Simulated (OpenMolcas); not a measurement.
# Multiconfigurational calculation, with input and output: Cr²⁺

Cr²⁺, among 4 point charges of −1 e at 1.89 Å, square (D4h), whose field is part of the energies. Computed at this level: state-averaged SS-CASPT2, IPEA shift 0.25, imaginary shift 0.1 hartree, closed shells 3s 3p correlated, active space 4 electrons in the shell 3d, basis ANO-RCC-VDZP, DKH2 scalar Hamiltonian, spin-orbit coupling by RASSI with atomic mean-field integrals (OpenMolcas).

## Input file
```
&GATEWAY
Coord
1

Cr 0.0 0.0 0.0
Basis=ANO-RCC-VDZP
Group=XYZ
NoMove
AngMom=0.0 0.0 0.0
AMFI
XField
2 Angstrom 0
1.890000 0.000000 0.000000 -1.000000
0.000000 1.890000 0.000000 -1.000000
&SEWARD
&RASSCF
FileOrb=start.orb
Symmetry=1
Spin=5
nActEl=4 0 0
Inactive=3 6
Ras2=5 0
CIRoot=5 5 1
SDav=5
CIMx=300
Iter=120 100
PrWF=0.3
OrbListing=Nothing
MaxOrb=0
>>> COPY $Project.JobIph JOB001
&RASSCF
FileOrb=start.orb
Symmetry=1
Spin=3
nActEl=4 0 0
Inactive=3 6
Ras2=5 0
CIRoot=45 45 1
SDav=45
CIMx=300
Iter=120 100
PrWF=0.3
OrbListing=Nothing
MaxOrb=0
>>> COPY $Project.JobIph JOB002
&RASSCF
FileOrb=start.orb
Symmetry=1
Spin=1
nActEl=4 0 0
Inactive=3 6
Ras2=5 0
CIRoot=50 50 1
SDav=50
CIMx=300
Iter=120 100
PrWF=0.3
OrbListing=Nothing
MaxOrb=0
>>> COPY $Project.JobIph JOB003
&RASSI
NrOfJobIphs=3 5 45 50
1 2 3 4 5
1 2 3 4 5 6 7 8 9 10 11 12 13 14 15 16 17 18 19 20 21 22 23 24 25 26 27
28 29 30 31 32 33 34 35 36 37 38 39 40 41 42 43 44 45
1 2 3 4 5 6 7 8 9 10 11 12 13 14 15 16 17 18 19 20 21 22 23 24 25 26 27
28 29 30 31 32 33 34 35 36 37 38 39 40 41 42 43 44 45 46 47 48 49 50
IphNames
JOB001
JOB002
JOB003
EJob
SpinOrbit
DIPRint=1.0
SOCoupling=1000.0
Subsets=2
Property=9
'ANGMOM' 1 'ANGMOM' 2 'ANGMOM' 3 'MLTPL  1' 1 'MLTPL  1' 2 'MLTPL  1' 3
'AMFI' 1 'AMFI' 2 'AMFI' 3
SOProperty=3
'ANGMOM' 1 'ANGMOM' 2 'ANGMOM' 3
>>> COPY JOB001 $Project.JobIph
&CASPT2
Multistate=5 1 2 3 4 5
NoMult
Frozen=2 3
IPEA=0.25
Imaginary=0.1
MaxIter=60
WThr=0.0 0.3 0.05
PrWF=0.5
NoMix
>>> COPY JOB002 $Project.JobIph
&CASPT2
Multistate=45 1 2 3 4 5 6 7 8 9 10 11 12 13 14 15 16 17 18 19 20 21 22
23 24 25 26 27 28 29 30 31 32 33 34 35 36 37 38 39 40 41 42 43 44 45
NoMult
Frozen=2 3
IPEA=0.25
Imaginary=0.1
MaxIter=60
WThr=0.0 0.3 0.05
PrWF=0.5
NoMix
>>> COPY JOB003 $Project.JobIph
&CASPT2
Multistate=50 1 2 3 4 5 6 7 8 9 10 11 12 13 14 15 16 17 18 19 20 21 22
23 24 25 26 27 28 29 30 31 32 33 34 35 36 37 38 39 40 41 42 43 44 45 46
47 48 49 50
NoMult
Frozen=2 3
IPEA=0.25
Imaginary=0.1
MaxIter=60
WThr=0.0 0.3 0.05
PrWF=0.5
NoMix
```

The file start.orb holds starting orbitals from an earlier step. A driver script formed the levels outside the program, from RASSI's spin-orbit matrix and the CASPT2 energies (for multi-state variants, the effective Hamiltonian), averaged over the components of each term or state. The log and the time are those of the CASPT2 step.

Hardware: 1 thread of Arm Neoverse V2, 24 GiB of memory available, shared host.

Run as:
```bash
OMP_NUM_THREADS=1 MOLCAS_MEM=1689 MOLCAS_PROJECT=a pymolcas a.inp > a.log  # once for each step of the input, in one work folder
```

## The program's output (extracts)
```
--- CASPT2 ---
Orbital specifications:
      -----------------------

      Symmetry species                           1   2
                                                ag  au
      Frozen orbitals                            2   3
      Inactive orbitals                          1   3
      Active orbitals                            5   0
      Secondary orbitals                         7  13
      Deleted orbitals                           0   0
      Number of basis functions                 15  19
Type of calculation                        SS-CASPT2
      Fock operator                              state-specific
      IPEA shift                                 0.25
      Real shift                                 0.00
      Imaginary shift                            0.10
      The input orbitals will be transformed to quasi-canonical
Reference energy:       -1051.1482735476
      E2 (Non-variational):      -0.3060156450
      Shift correction:          -0.0001626613
      E2 (Variational):          -0.3061783063
      Total energy:           -1051.4544518539
      Residual norm:              0.0000000952
      Reference weight:           0.94436
      Contributions to the CASPT2 correlation energy
      Active & Virtual Only:         -0.0464028876
      One Inactive Excited:          -0.1428016858
      Two Inactive Excited:          -0.1168110717
Reference energy:       -1051.1296565070
      E2 (Non-variational):      -0.3026566633
      Shift correction:          -0.0001420267
      E2 (Variational):          -0.3027986901
      Total energy:           -1051.4324551971
      Residual norm:              0.0000001538
      Reference weight:           0.94626
      Contributions to the CASPT2 correlation energy
      Active & Virtual Only:         -0.0442652305
      One Inactive Excited:          -0.1422025757
      Two Inactive Excited:          -0.1161888572
::    CASPT2 Root  1     Total energy:  -1051.45445185
::    CASPT2 Root  2     Total energy:  -1051.43245520
::    CASPT2 Root  3     Total energy:  -1051.40156257
::    CASPT2 Root  4     Total energy:  -1051.40156257
::    CASPT2 Root  5     Total energy:  -1051.38721232
--- CASPT2 ---
Orbital specifications:
      -----------------------

      Symmetry species                           1   2
                                                ag  au
      Frozen orbitals                            2   3
      Inactive orbitals                          1   3
      Active orbitals                            5   0
      Secondary orbitals                         7  13
      Deleted orbitals                           0   0
      Number of basis functions                 15  19
Type of calculation                        SS-CASPT2
      Fock operator                              state-specific
      IPEA shift                                 0.25
      Real shift                                 0.00
      Imaginary shift                            0.10
      The input orbitals will be transformed to quasi-canonical
Reference energy:       -1051.0552715103
      E2 (Non-variational):      -0.3160977986
      Shift correction:          -0.0001920157
      E2 (Variational):          -0.3162898143
      Total energy:           -1051.3715613246
      Residual norm:              0.0000009148
      Reference weight:           0.93996
      Contributions to the CASPT2 correlation energy
      Active & Virtual Only:         -0.0516290957
      One Inactive Excited:          -0.1497770758
      Two Inactive Excited:          -0.1146916271
Reference energy:       -1051.0547693699
      E2 (Non-variational):      -0.3189910716
      Shift correction:          -0.0003336544
      E2 (Variational):          -0.3193247260
      Total energy:           -1051.3740940959
      Residual norm:              0.0000001166
      Reference weight:           0.93552
      Contributions to the CASPT2 correlation energy
      Active & Virtual Only:         -0.0541488293
      One Inactive Excited:          -0.1494197306
      Two Inactive Excited:          -0.1154225117
::    CASPT2 Root  1     Total energy:  -1051.37156132
::    CASPT2 Root  2     Total energy:  -1051.37409410
::    CASPT2 Root  3     Total energy:  -1051.37409409
::    CASPT2 Root  4     Total energy:  -1051.36837696
::    CASPT2 Root  5     Total energy:  -1051.36169255
::    CASPT2 Root  6     Total energy:  -1051.36105329
::    CASPT2 Root  7     Total energy:  -1051.36105328
::    CASPT2 Root  8     Total energy:  -1051.36044169
::    CASPT2 Root  9     Total energy:  -1051.34944167
::    CASPT2 Root 10     Total energy:  -1051.35680324
::    CASPT2 Root 11     Total energy:  -1051.35680324
::    CASPT2 Root 12     Total energy:  -1051.35279496
::    CASPT2 Root 13     Total energy:  -1051.34873120
::    CASPT2 Root 14     Total energy:  -1051.34873120
::    CASPT2 Root 15     Total energy:  -1051.34971313
::    CASPT2 Root 16     Total energy:  -1051.34511485
::    CASPT2 Root 17     Total energy:  -1051.33544619
::    CASPT2 Root 18     Total energy:  -1051.33544619
::    CASPT2 Root 19     Total energy:  -1051.33494470
::    CASPT2 Root 20     Total energy:  -1051.32997404
::    CASPT2 Root 21     Total energy:  -1051.32286911
::    CASPT2 Root 22     Total energy:  -1051.32286911
::    CASPT2 Root 23     Total energy:  -1051.32240966
::    CASPT2 Root 24     Total energy:  -1051.31823517
::    CASPT2 Root 25     Total energy:  -1051.31424627
::    CASPT2 Root 26     Total energy:  -1051.31424626
::    CASPT2 Root 27     Total energy:  -1051.29707885
::    CASPT2 Root 28     Total energy:  -1051.30096624
::    CASPT2 Root 29     Total energy:  -1051.29783319
::    CASPT2 Root 30     Total energy:  -1051.29783318
--- CASPT2 ---
Orbital specifications:
      -----------------------

      Symmetry species                           1   2
                                                ag  au
      Frozen orbitals                            2   3
      Inactive orbitals                          1   3
      Active orbitals                            5   0
      Secondary orbitals                         7  13
      Deleted orbitals                           0   0
      Number of basis functions                 15  19
Type of calculation                        SS-CASPT2
      Fock operator                              state-specific
      IPEA shift                                 0.25
      Real shift                                 0.00
      Imaginary shift                            0.10
      The input orbitals will be transformed to quasi-canonical
Reference energy:       -1051.0137385441
      E2 (Non-variational):      -0.3201379731
      Shift correction:          -0.0003498447
      E2 (Variational):          -0.3204878178
      Total energy:           -1051.3342263619
      Residual norm:              0.0000009471
      Reference weight:           0.93524
      Contributions to the CASPT2 correlation energy
      Active & Virtual Only:         -0.0530684004
      One Inactive Excited:          -0.1548934349
      Two Inactive Excited:          -0.1121761378
Reference energy:       -1051.0130729787
      E2 (Non-variational):      -0.3201274665
      Shift correction:          -0.0003046982
      E2 (Variational):          -0.3204321647
      Total energy:           -1051.3335051434
      Residual norm:              0.0000009604
      Reference weight:           0.93607
      Contributions to the CASPT2 correlation energy
      Active & Virtual Only:         -0.0527010179
      One Inactive Excited:          -0.1552573581
      Two Inactive Excited:          -0.1121690905
::    CASPT2 Root  1     Total energy:  -1051.33422636
::    CASPT2 Root  2     Total energy:  -1051.33350514
::    CASPT2 Root  3     Total energy:  -1051.33350514
::    CASPT2 Root  4     Total energy:  -1051.33183900
::    CASPT2 Root  5     Total energy:  -1051.32657622
::    CASPT2 Root  6     Total energy:  -1051.32199370
::    CASPT2 Root  7     Total energy:  -1051.31933235
::    CASPT2 Root  8     Total energy:  -1051.31677201
::    CASPT2 Root  9     Total energy:  -1051.31677200
::    CASPT2 Root 10     Total energy:  -1051.32301709
::    CASPT2 Root 11     Total energy:  -1051.31828344
::    CASPT2 Root 12     Total energy:  -1051.31828346
::    CASPT2 Root 13     Total energy:  -1051.31898973
::    CASPT2 Root 14     Total energy:  -1051.30611619
::    CASPT2 Root 15     Total energy:  -1051.31481614
::    CASPT2 Root 16     Total energy:  -1051.28889439
::    CASPT2 Root 17     Total energy:  -1051.30371107
::    CASPT2 Root 18     Total energy:  -1051.30371112
::    CASPT2 Root 19     Total energy:  -1051.29109876
::    CASPT2 Root 20     Total energy:  -1051.29109875
::    CASPT2 Root 21     Total energy:  -1051.27516420
::    CASPT2 Root 22     Total energy:  -1051.28152686
::    CASPT2 Root 23     Total energy:  -1051.27358352
::    CASPT2 Root 24     Total energy:  -1051.27720044
::    CASPT2 Root 25     Total energy:  -1051.26901593
::    CASPT2 Root 26     Total energy:  -1051.26901591
::    CASPT2 Root 27     Total energy:  -1051.27283010
::    CASPT2 Root 28     Total energy:  -1051.26152421
::    CASPT2 Root 29     Total energy:  -1051.26128126
::    CASPT2 Root 30     Total energy:  -1051.25579966
```

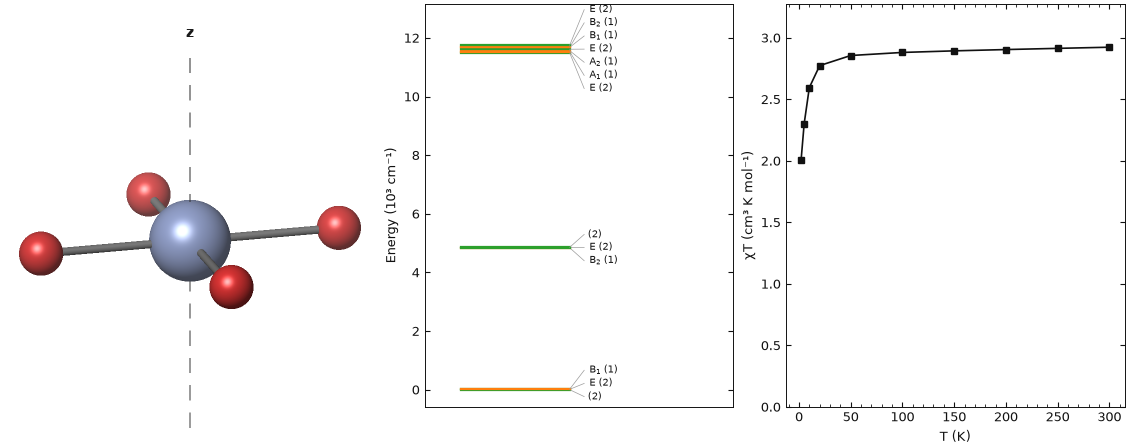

Fig. 1: Cr²⁺ (3d⁴) among 4 point charges of −1 e at 1.89 Å, arranged as: square (D4h), with its levels and susceptibility. Labels give the representation in O, Td, D4 or D3 as the site allows (double group for half-integer spin) where it could be assigned and, in brackets, the degeneracy; spin-free states, where drawn, share the zero of the spin-orbit levels. Powder susceptibility by Van Vleck's formula. The ground level is doubly degenerate, 100 % from states of spin multiplicity 5. Its principal g values are 0.00, 0.00 and 7.56, easy-axis. The next level lies at 13 cm⁻¹ (E). χT is 2.00 cm³ K mol⁻¹ at 2 K and 2.92 at 300 K, an effective moment of 4.84 μB.

## Summary

- outcome: converged
- energy of the lowest spin-free term: −1051.45445 hartree
- energy of the lowest spin-orbit level: −1051.45458 hartree
- CASPT2 correlation energy: −0.3062 hartree
- largest spread among components of a term: 0.0 cm⁻¹
- lowest reference weight: 0.919
- wall time: 5.9 s

## Remarks

To bear in mind: point charges lack covalency, field too small at true ligand charges; small active space favours high spin, ground spin may be wrong.
